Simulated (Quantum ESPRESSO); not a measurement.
## SrCu2As2: which magnetic order is lowest

Does SrCu2As2 prefer parallel or opposed moments, or none?

Main program and level: Quantum ESPRESSO 7.5; PBEsol; plane waves with GBRV 1.5 PBEsol potentials, no spin-orbit coupling.

### 1. The starting structure

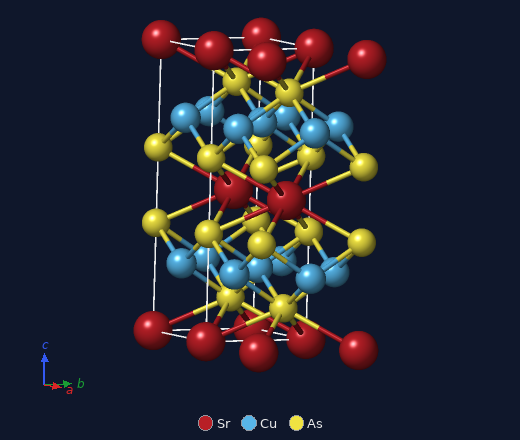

Start, viewed slightly off an axis; strontium red, copper blue, arsenic yellow. 2×1×1 cells are drawn. This picture shows the conventional cell, with its axes. Some periodic images of atoms are drawn too.

The cell comes from Materials Project 2023-11-01, a database of computed structures, and need not be the stable phase.

### 2. Run 1 (ferro ++)

The signs are those of the starting moments on the seeded atoms, the atoms that are given a moment.

The input, pw.in:

```
&CONTROL
  calculation = 'scf'
  prefix = 'pwscf'
  outdir = './tmp'
  pseudo_dir = './pseudo'
  disk_io = 'nowf'
/
&SYSTEM
  ibrav = 0
  celldm(1) = 8
  nat = 5
  ntyp = 3
  ecutwfc = 40
  ecutrho = 280
  nbnd = 39
  occupations = 'smearing'
  smearing = 'fd'
  degauss = 0.00734986
  nspin = 2
  starting_magnetization(1) = 0
  starting_magnetization(2) = 0.0263
  starting_magnetization(3) = 0
/
&ELECTRONS
  conv_thr = 1d-08
  electron_maxstep = 150
  mixing_beta = 0.3
/
ATOMIC_SPECIES
Sr     87.6200 sr_pbesol_v1.uspp.F.UPF
Cu     63.5460 cu_pbesol_v1.2.uspp.F.UPF
As     74.9216 as_pbesol_v1.uspp.F.UPF
CELL_PARAMETERS alat
  -0.4943455160391    0.4943455160391    1.2781470177227
   0.4943455160391   -0.4943455160391    1.2781470177227
   0.4943455160391    0.4943455160391   -1.2781470177227
ATOMIC_POSITIONS crystal
Sr      0.0000000000    0.0000000000    0.0000000000
Cu      0.2500000000    0.7500000000    0.5000000000
Cu      0.7500000000    0.2500000000    0.5000000000
As      0.6297314300    0.6297314300    0.0000000000
As      0.3702685700    0.3702685700    0.0000000000
K_POINTS automatic
8 8 8 0 0 0
```

On the command line:

```console
$ OMP_NUM_THREADS=1 mpirun -n 4 pw.x -nk 4 -in pw.in > pw.out
```

What it wrote:

```text
Program PWSCF v.7.5 starts

     Message from routine setup:
     using ibrav=0 with symmetry is DISCOURAGED, use correct ibrav instead

     K-points division:     npool     =       4
     Subspace diagonalization in iterative solution of the eigenvalue problem:

     G-vector sticks info
     --------------------
     sticks:   dense  smooth     PW     G-vecs:    dense   smooth      PW
     Sum        2539    1459    513                50471    21921    4545

     Using Slab Decomposition

     bravais-lattice index     =            0
     lattice parameter (alat)  =       8.0000  a.u.
     unit-cell volume          =     639.6935 (a.u.)^3
     number of atoms/cell      =            5
     number of atomic types    =            3
     number of electrons       =        58.00
     number of Kohn-Sham states=           39
     kinetic-energy cutoff     =      40.0000  Ry
     charge density cutoff     =     280.0000  Ry
     scf convergence threshold =      1.0E-08
     mixing beta               =       0.3000
     number of iterations used =            8  plain     mixing
     Exchange-correlation= SLA  PW   PSX  PSC
                           (   1   4  10   8   0   0   0)

     celldm(1)=   8.000000  celldm(2)=   0.000000  celldm(3)=   0.000000
     celldm(4)=   0.000000  celldm(5)=   0.000000  celldm(6)=   0.000000

     crystal axes: (cart. coord. in units of alat)
               a(1) = (  -0.494346   0.494346   1.278147 )
               a(2) = (   0.494346  -0.494346   1.278147 )
               a(3) = (   0.494346   0.494346  -1.278147 )

     reciprocal axes: (cart. coord. in units 2 pi/alat)
               b(1) = (  0.000000  1.011438  0.391191 )
               b(2) = (  1.011438  0.000000  0.391191 )
               b(3) = (  1.011438  1.011438  0.000000 )

     PseudoPot. # 1 for Sr read from file:
     sr_pbesol_v1.uspp.F.UPF
     Pseudo is Ultrasoft + core correction, Zval = 10.0
     Generated by new atomic code, or converted to UPF format
     Using radial grid of  883 points,  6 beta functions with:
                l(1) =   0
                l(2) =   0
                l(3) =   1
                l(4) =   1
                l(5) =   2
                l(6) =   2
     Q(r) pseudized with  6 coefficients,  rinner =    1.400   1.400   1.400
                                                       1.400   1.400

     PseudoPot. # 2 for Cu read from file:
     cu_pbesol_v1.2.uspp.F.UPF
     Pseudo is Ultrasoft + core correction, Zval = 19.0
     Generated by new atomic code, or converted to UPF format
     Using radial grid of  867 points,  6 beta functions with:
                l(1) =   0
                l(2) =   0
                l(3) =   1
                l(4) =   1
                l(5) =   2
                l(6) =   2
     Q(r) pseudized with  8 coefficients,  rinner =    1.150   1.150   1.150
                                                       1.150   1.150

     PseudoPot. # 3 for As read from file:
     as_pbesol_v1.uspp.F.UPF
     Pseudo is Ultrasoft + core correction, Zval =  5.0
     Generated by new atomic code, or converted to UPF format
     Using radial grid of  875 points,  6 beta functions with:
                l(1) =   0
                l(2) =   0
                l(3) =   1
                l(4) =   1
                l(5) =   2
                l(6) =   2
     Q(r) pseudized with  8 coefficients,  rinner =    1.300   1.300   1.300
                                                       1.300   1.300

     atomic species   valence    mass     pseudopotential
     Sr               10.00    87.62000     Sr( 1.00)
     Cu               19.00    63.54600     Cu( 1.00)
     As                5.00    74.92160     As( 1.00)

     Starting magnetic structure
     atomic species   magnetization
     Sr              0.000
     Cu              0.026
     As              0.000

     16 Sym. Ops., with inversion, found

   Cartesian axes

     site n.     atom                  positions (alat units)
         1        Sr     tau(   1) = (   0.0000000   0.0000000   0.0000000  )
         2        Cu     tau(   2) = (   0.4943455  -0.0000000   0.6390735  )
         3        Cu     tau(   3) = (  -0.0000000   0.4943455   0.6390735  )
         4        As     tau(   4) = (  -0.0000000  -0.0000000   1.6097787  )
         5        As     tau(   5) = (  -0.0000000  -0.0000000   0.9465153  )

     number of k points=    59  Fermi-Dirac smearing, width (Ry)=  0.0073
                       cart. coord. in units 2pi/alat
        k(    1) = (   0.0000000   0.0000000   0.0000000), wk =   0.0019531
        k(    2) = (   0.1264298   0.1264298   0.0000000), wk =   0.0078125
        k(    3) = (   0.2528596   0.2528596   0.0000000), wk =   0.0078125
        k(    4) = (   0.3792894   0.3792894   0.0000000), wk =   0.0078125
        k(    5) = (  -0.5057192  -0.5057192   0.0000000), wk =   0.0039062
        [... 54 further k-points ...]

     Dense  grid:    50471 G-vectors     FFT dimensions: (  64,  64,  64)

     Smooth grid:    21921 G-vectors     FFT dimensions: (  48,  48,  48)

     Generating pointlists ...
     new r_m :   0.3192 (alat units)  2.5535 (a.u.) for type    1
     new r_m :   0.2401 (alat units)  1.9211 (a.u.) for type    2
     new r_m :   0.2401 (alat units)  1.9211 (a.u.) for type    3

     Initial potential from superposition of free atoms

     starting charge      55.9688, renormalised to      58.0000

     negative rho (up, down):  3.312E-02 3.312E-02
     Starting wfcs are   47 randomized atomic wfcs

     Self-consistent Calculation

     iteration #  1     ecut=    40.00 Ry     beta= 0.30
     Davidson diagonalization with overlap
     ethr =  1.00E-02,  avg # of iterations =  3.5

     negative rho (up, down):  3.252E-02 3.253E-02

     total energy              =    -956.62479681 Ry
     estimated scf accuracy    <       2.39635141 Ry

     total magnetization       =     0.32 Bohr mag/cell
     absolute magnetization    =     0.42 Bohr mag/cell

     iteration #  2     ecut=    40.00 Ry     beta= 0.30
     Davidson diagonalization with overlap
     ethr =  4.13E-03,  avg # of iterations =  3.0

     negative rho (up, down):  3.238E-02 3.238E-02

     total energy              =    -957.16458207 Ry
     estimated scf accuracy    <       1.00989881 Ry

     total magnetization       =     0.04 Bohr mag/cell
     absolute magnetization    =     0.11 Bohr mag/cell

     iteration #  3     ecut=    40.00 Ry     beta= 0.30
     Davidson diagonalization with overlap
     ethr =  1.74E-03,  avg # of iterations =  1.4

     negative rho (up, down):  3.238E-02 3.238E-02

     total energy              =    -957.21772067 Ry
     estimated scf accuracy    <       0.08619888 Ry

     total magnetization       =     0.07 Bohr mag/cell
     absolute magnetization    =     0.14 Bohr mag/cell

     [... further iterations left out ...]

     iteration # 12     ecut=    40.00 Ry     beta= 0.30
     Davidson diagonalization with overlap
     ethr =  1.05E-08,  avg # of iterations =  2.5

     negative rho (up, down):  3.287E-02 3.287E-02

     total energy              =    -957.23941684 Ry
     estimated scf accuracy    <       0.00000007 Ry

     total magnetization       =     0.00 Bohr mag/cell
     absolute magnetization    =     0.00 Bohr mag/cell

     iteration # 13     ecut=    40.00 Ry     beta= 0.30
     Davidson diagonalization with overlap
     ethr =  1.27E-10,  avg # of iterations =  9.4

     negative rho (up, down):  3.287E-02 3.287E-02

     total energy              =    -957.23941714 Ry
     estimated scf accuracy    <       0.00000042 Ry

     total magnetization       =     0.00 Bohr mag/cell
     absolute magnetization    =     0.00 Bohr mag/cell

     iteration # 14     ecut=    40.00 Ry     beta= 0.30
     Davidson diagonalization with overlap
     ethr =  1.27E-10,  avg # of iterations =  2.7

     negative rho (up, down):  3.287E-02 3.287E-02

     total energy              =    -957.23941717 Ry
     estimated scf accuracy    <       0.00000004 Ry

     total magnetization       =    -0.00 Bohr mag/cell
     absolute magnetization    =     0.00 Bohr mag/cell

     iteration # 15     ecut=    40.00 Ry     beta= 0.30
     Davidson diagonalization with overlap
     ethr =  6.75E-11,  avg # of iterations =  1.9

     negative rho (up, down):  3.287E-02 3.287E-02

     Magnetic moment per site  (integrated on atomic sphere of radius R)
     atom   1 (R=0.319)  charge=  8.2842  magn= -0.0000
     atom   2 (R=0.240)  charge= 17.5995  magn=  0.0000
     atom   3 (R=0.240)  charge= 17.5995  magn=  0.0000
     atom   4 (R=0.240)  charge=  2.7223  magn=  0.0000
     atom   5 (R=0.240)  charge=  2.7223  magn=  0.0000

     End of self-consistent calculation

     Number of k-points >= 100: set verbosity='high' to print the bands.

     the Fermi energy is    10.6495 ev

!    total energy              =    -957.23941718 Ry
     estimated scf accuracy    <          2.6E-09 Ry
     smearing contrib. (-TS)   =      -0.00460468 Ry
     internal energy E=F+TS    =    -957.23481249 Ry

     The total energy is F=E-TS. E is the sum of the following terms:
     one-electron contribution =    -818.71215540 Ry
     hartree contribution      =     434.09730183 Ry
     xc contribution           =    -157.65360512 Ry
     ewald contribution        =    -414.96635381 Ry

     total magnetization       =     0.00 Bohr mag/cell
     absolute magnetization    =     0.00 Bohr mag/cell

     convergence has been achieved in  15 iterations

=------------------------------------------------------------------------------=
   JOB DONE.
=------------------------------------------------------------------------------=
```

Run time: 2.6 min. Hardware: 4 MPI ranks of Intel Xeon Platinum 8259CL at 2.50GHz (Skylake/Cascade Lake), shared host; peak memory 0.76 GiB.

The spin moment in the atom's sphere vanishes on all atoms.

Read from the output:

| Property | Result |
| --- | --- |
| smearing term TS | 0.06265 eV |
| magnetization | 0 μB |
| absolute magnetization | 0 μB |
| final state | non-magnetic |

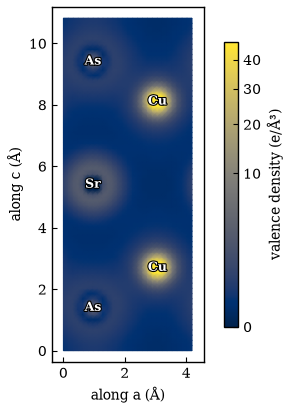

Valence density in the ac plane of the conventional cell at fractional y = 0.000, with atoms of Sr and Cu and As within 0.2 Å of it. It is the smooth field of the valence electrons, not physical close to the nuclei. The map starts off the cell's origin, so that atoms lie inside it. The colour scale is stretched toward low values.

[end of part 1 of 2]

[Logs and program files are shortened in this print: banners, set-up blocks, solver, clock and traceback lines can be left out without a mark of their own.]

[Logs are printed without paths, hosts, clocks, repeated set-up lines and the standing remarks that a program may print on its own settings, such as how far it seeks lower states.]

[Hosts, paths, dates, database ids (printed as entryN), source tags and the programs' standing remarks are cut or masked in the printed files.]

[Where a cell is said to come from a database of computed structures, the database is the Materials Project.]
